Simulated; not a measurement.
# V_B (+1) in a 80-atom cell of MgB2C2 (Pnnm), part 2 of 2

How does the lattice of MgB2C2 (Pnnm) respond to V_B at charge +1, and which states lie at the filling edge? The model is a cell of 80 host atoms with 1 B taken out.

Plane-wave PAW DFT, PBEsol; relaxation and single points of a defect supercell at fixed charge in a uniform background.

So far: Set-up; Relaxing the atoms, PBEsol.

### Step 3. Single point on the relaxed structure

Level of this step: plane-wave PAW DFT, PBEsol; single point of a charged defect supercell on the structure relaxed with PBEsol.

Defect states can disperse in a cell of this size, so the energy is taken again at a 2×2×2 shifted mesh, on the relaxed structure. This run also reports how far each state near the gap is spread.

The sampling is now a 2×2×2 shifted mesh.

Contents of qp1.point/input.yaml:

```yaml
crystal:
  checkpoint: "../qp1.relax.run"
  host: checkpoint
total_charge: 1
basis:
  ecutwfc: 420
  xc_grid: 2
hamiltonian:
  xc: pbesol
kpoints:
  mp_grid: { grid: [2, 2, 2], shift: [0.5, 0.5, 0.5] }
scf:
  occupations: { method: fermi_dirac, width: 0.01 }
  max_iter: 60
output:
  forces: true
  eigenvalues: true
  charged_corrections:
    epsilon: [10.49, 6.47, 9.37]
    static_epsilon: [15.98, 10.31, 13.23]
    defect_position: [0.423087, 0.806538, 0.5]
  eigenstates: { localisation: true }
  populations: true
  band_densities: [{ bands: [v1, v1] }, { bands: [c1, c1] }]
  write_density: true
  write_potential: true
  volumetric_format: npy
  elf: true
checkpoint:
  read: "../qp1.relax.run"
  write: "../qp1.point.run"
  compress: false
  write_wavefunctions: false
  write_every: 100000
```

On the command line:

```console
> dft run input.yaml --threads 4 --pin off --max-ram 6594MiB --backend cpu --events-out ev --progress --plain --runs-dir out
```

Numbers of over 12 decimals in the logs are rounded to 6 here.

What it wrote:

```text
[...]
crystal.checkpoint: the structure is that of <dir>, a `relax` run, at its step 8: its result, under pbesol at a charge of 1 e; 79 atoms read, 0 with a starting moment; crystal.structure_sha256 for this input is
[...]
Crystal: 79 atoms, lattice volume = 732.606 Å³
Basis set: ecut = 420 eV, 14317 PW (Γ), exchange–correlation on 120×120×150 points (8 copies of the dense FFT grid, shifted against one another)
Bands: 269, of which v1, the nominal top of the filled ones, is band 190 counted from 1 (189 counted from 0)
Symmetry: 1 space group operations
[...]
k-points: 4 of 8 (time reversal used)
[...]
Stability of the state it starts from, as read at its close in the unpolarized treatment: not read negative (Ritz values of 1 − χ₀K, real part plus size of imaginary part, from 1.1 to 1.4, by its mixing steps under no symmetry)
[...]
iter 1 solved again at ethr=1.26e-4 eV; its pass at ethr=3.10e-3 eV (dr2=4.77e-1 eV) is discarded
[...]
SCF iter   7: F=-43233.959039 eV  HF=-43233.959039 eV  |F-HF|=3.16e-9  |Δ(HF+E_count)|=   4.78e-8  Δρ=1.72e-6  dr2=2.28e-8  ethr=2.63e-11  ⟨swp⟩=21.2  Hψ=9274  notcnv=0
SCF 1 converged in 7 iterations: F = -43233.959039 eV  dr2 = 2.28e-8
[...]
SCF converged after 7 iterations
Free energy (F): -43233.959039 eV
[...]
Internal energy: -43233.959039 eV  (E = F + TS)
E sigma→0 (E₀):  -43233.959039 eV
Fermi energy:    7.872470 eV
[...]
--- Forces (eV/Å), atoms counted from 1 ---
  atom   1  Mg     0.02567573     0.09959611    -0.03363045
  atom   2  Mg     0.03245310     0.11176590    -0.00582168
  [... 19 atoms left out ...]
  atom  22  Mg     0.00654640     0.26392309    -0.04261687
  [... 4 atoms left out ...]
  atom  27  B      0.02235037    -0.13678964    -0.13738532
  atom  28  B     -0.03076738     0.17107888     0.25945944
  [... 5 atoms left out ...]
  atom  34  C     -0.02161869     0.12314482    -0.19574933
  [... 7 atoms left out ...]
  atom  42  Mg     0.00785447     0.26276197     0.04186950
  [... 1 atom left out ...]
  atom  44  Mg     0.04714049    -0.22537725    -0.00281350
  [... 2 atoms left out ...]
  atom  47  B      0.02396191    -0.13817154     0.13809661
  atom  48  B     -0.02760087     0.17289318    -0.26142029
  [... 4 atoms left out ...]
  atom  53  C     -0.02874992     0.12865975     0.19599191
  [... 4 atoms left out ...]
  atom  58  C     -0.04945626    -0.13491595    -0.00208770
  [... 21 atoms left out ...]
  max |Σ_I F_I| component: 2.35e-4 eV/Å
[...]
F Makov-Payne    = n/a  (the rows are of the electrons' constant alone; dft place-levels tells what screens the charge)
[...]
--- Band table (eV) ---
[...]
[... further k-points left out ...]
--- Löwdin populations: 79 sites ---
  site symbol       q [e]
     0     Mg      8.3043
     1     Mg      8.3034
  [... 19 atoms left out ...]
    21     Mg      8.3416
  [... 4 atoms left out ...]
    26      B      3.1569
    27      B      3.1327
  [... 5 atoms left out ...]
    33      C      4.6210
  [... 7 atoms left out ...]
    41     Mg      8.3416
  [... 1 atom left out ...]
    43     Mg      8.3514
  [... 2 atoms left out ...]
    46      B      3.1570
    47      B      3.1327
  [... 4 atoms left out ...]
    52      C      4.6211
  [... 4 atoms left out ...]
    57      C      4.6376
  [... 21 atoms left out ...]
  spilling = 0.005192 (of n_electrons = 380.000000)
--- Band densities, each state counted as filled ---
  window                                       electrons  max residual (eV)  cut levels
  bands: [v1, v1]                               2.000000             1.4e-9           0
  bands: [c1, c1]                               2.000000             1.7e-4           0
```

Wall time 62 s (4 threads of Arm Neoverse V2, shared host); peak memory 3.6 GiB; 4 min of CPU time.

Under PBEsol at a 2×2×2 shifted mesh the largest force component on this structure is 0.27 eV/Å, so it isn't at rest in these settings.

States next to the filling edge at the first k-point, on the run's own zero (eigenstates.tsv). The participation number counts the atoms that a state is spread over, of 79; bands count from 0.

| spin | band | energy (eV) | occupation | participation | largest share on | share |
| --- | --- | --- | --- | --- | --- | --- |
| both | 184 | 6.999 | 2.00 | 43.5 | C18 | 0.05 |
| both | 185 | 7.117 | 2.00 | 37.7 | C77 | 0.06 |
| both | 186 | 7.200 | 2.00 | 41.5 | C54 | 0.06 |
| both | 187 | 7.268 | 2.00 | 44.7 | C58 | 0.06 |
| both | 188 | 7.456 | 2.00 | 35.3 | C54 | 0.04 |
| both | 189 | 7.512 | 2.00 | 43.2 | C58 | 0.09 |
| both | 190 | 8.231 | 0.00 | 18.4 | C58 | 0.19 |
| both | 191 | 8.421 | 0.00 | 9.0 | C34 | 0.22 |
| both | 192 | 9.398 | 0.00 | 55.0 | B29 | 0.04 |
| both | 193 | 9.624 | 0.00 | 52.7 | B9 | 0.06 |
| both | 194 | 9.721 | 0.00 | 44.3 | B10 | 0.06 |

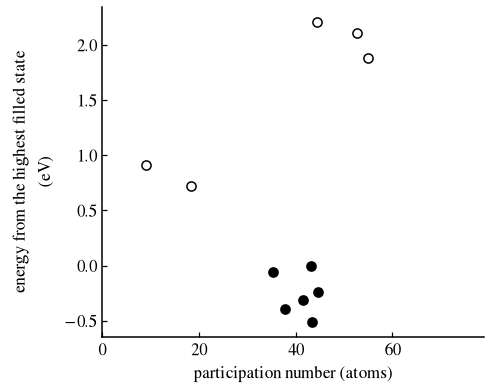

States next to the filling edge at the first k-point: energy against spread. Filled marks are occupied, open marks empty.

Under PBEsol at the first k-point of a 2×2×2 shifted mesh, the highest filled state is spread over 43 of 79 atoms, and the lowest empty one, 0.72 eV above it, is spread over 18 of 79 atoms.

Löwdin populations of the atoms near the centre, and their excess over far atoms of the same element, which can also hold differences between inequivalent host sites (the log counts sites from 0):

| atom | distance from the centre (Å) | electrons | excess |
| --- | --- | --- | --- |
| C58 | 1.72 | 4.638 | 0.007 |
| C53 | 1.74 | 4.621 | -0.010 |
| C34 | 1.76 | 4.621 | -0.010 |
| Mg44 | 2.16 | 8.351 | 0.047 |
| Mg42 | 2.34 | 8.342 | 0.037 |
| Mg22 | 2.35 | 8.342 | 0.037 |
| B47 | 2.68 | 3.157 | 0.023 |
| B48 | 2.69 | 3.133 | -0.001 |

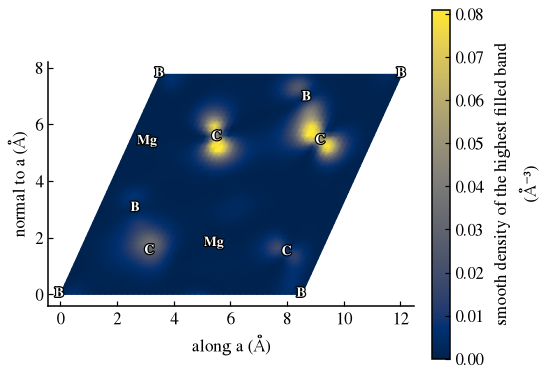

Smooth density of the highest filled band in the ab plane at fractional z = 0.500, through the centre, with atoms of Mg and B and C within 0.45 Å of it.

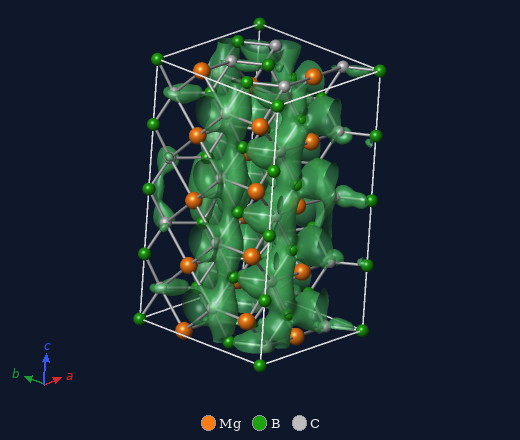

Surface of smooth density of the highest filled band = 0.0043 Å⁻³, which holds about 70 % of the integral of its size. Bonds to atoms that aren't drawn are left out.

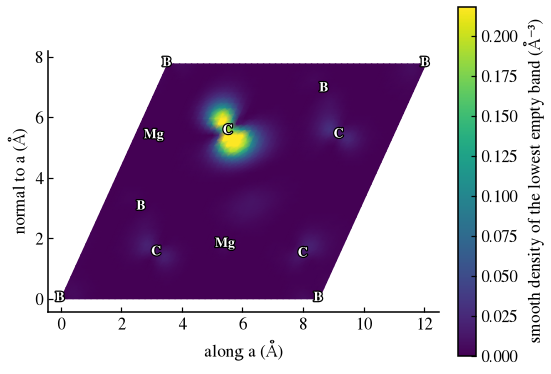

Smooth density of the lowest empty band in the ab plane at fractional z = 0.500, through the centre, with atoms of Mg and B and C within 0.45 Å of it.

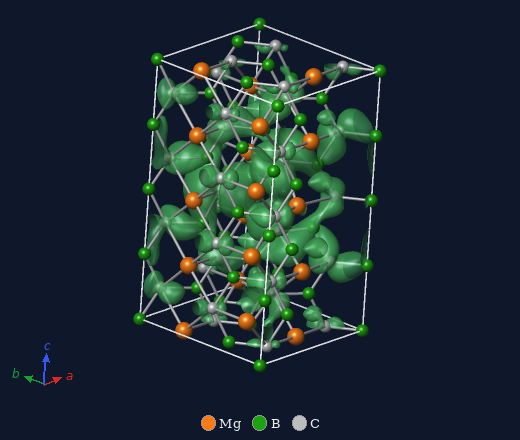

Surface of smooth density of the lowest empty band = 0.0058 Å⁻³, which holds about 70 % of the integral of its size. Bonds to atoms that aren't drawn are left out.

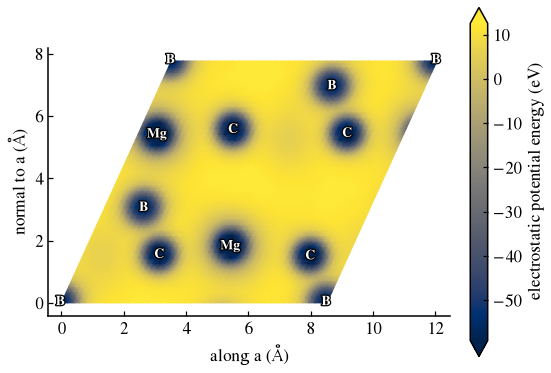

Electrostatic potential energy in the ab plane at fractional z = 0.500, through the centre, with atoms of Mg and B and C within 0.45 Å of it. With pseudopotentials it is smooth inside the atoms' cores, unlike the true potential.

From the caveats of place-levels on the PBEsol run of this state at a 2×2×2 shifted mesh, each cut to its opening words:

- charge +1: how wide its charge is, is not read beside other atoms or cores, and a band state would take no correction
- charge +1: its alignment with the host at atomic sites is doubtful: the mean over the far sites moves by +0.0785 eV from their farther parts to their nearer, more than [...]
- charge +1: the host's ions (past the first shell or, of a walk that freed a part, those that it held) aren't shown at rest: they stand up to 0.310 Å off their sites, 3.58 [...]
- charge +1: its sublattices stand up to 0.0297 Å off the host's, which by the two runs' forces adds about -0.06 eV to its energy against the host's, and moves the band [...]
- charge +1: its displacements don't fall off away from the defect: farther atoms stand 0.024 Å off the host's places

### Step 4. Results

* charge: +1
* total moment: none, the run has no spin polarisation
* energy gained in the first finished relaxation of this state as set up: 7.05 eV, from the randomly displaced start
* largest displacement from the ideal sites: 0.31 Å
* atoms nearest to the centre: C 1.72, C 1.74, C 1.76, Mg 2.16, Mg 2.34, Mg 2.35 Å
* correction by place-levels, image charge and alignment (PBEsol): 0.04 eV
* highest filled state at the first k-point: spread over 43 of 79 atoms
* lowest empty state at the first k-point: 0.72 eV above it, spread over 18 of 79 atoms

What this shows: At charge +1 the cell relaxes by 7.05 eV from its start (a figure that depends in part on that start) in its first finished relaxation; after the last one (PBEsol) atoms stand up to 0.31 Å from the ideal sites; at the first k-point the highest filled state is spread over 43 of 79 atoms and the lowest empty one lies 0.72 eV above it. place-levels (PBEsol) holds charge +1 at 0 μB (lowest) and 2 μB (0.66 eV over the lowest), and puts (+1/0) at 0.11 eV above the valence top, with a gap of 1.27 eV. The energy fell by 7.049 eV from the randomly displaced start; against the sites as typed, Mg44 ends farthest off, by 0.31 Å, once the mean shift is taken out. Limits: the images are only 8.5 Å apart; PBEsol makes the gap too small and tends to spread out bound carriers; force components of up to 0.27 eV/Å remain in a run at the final settings.

[Logs are printed without paths, hosts, clocks, repeated set-up lines and the standing remarks that a program may print on its own settings, such as how far it seeks lower states.]

[Hosts, paths, dates, database ids (printed as entryN), source tags and the programs' standing remarks are cut or masked in the printed files.]

[A defect's name tells the site on which it was built; relaxed atoms can leave that site.]

[For some hosts the program warned that the k-mesh of the response run may be too coarse for force constants and the static dielectric constant; such warnings are not shown here.]
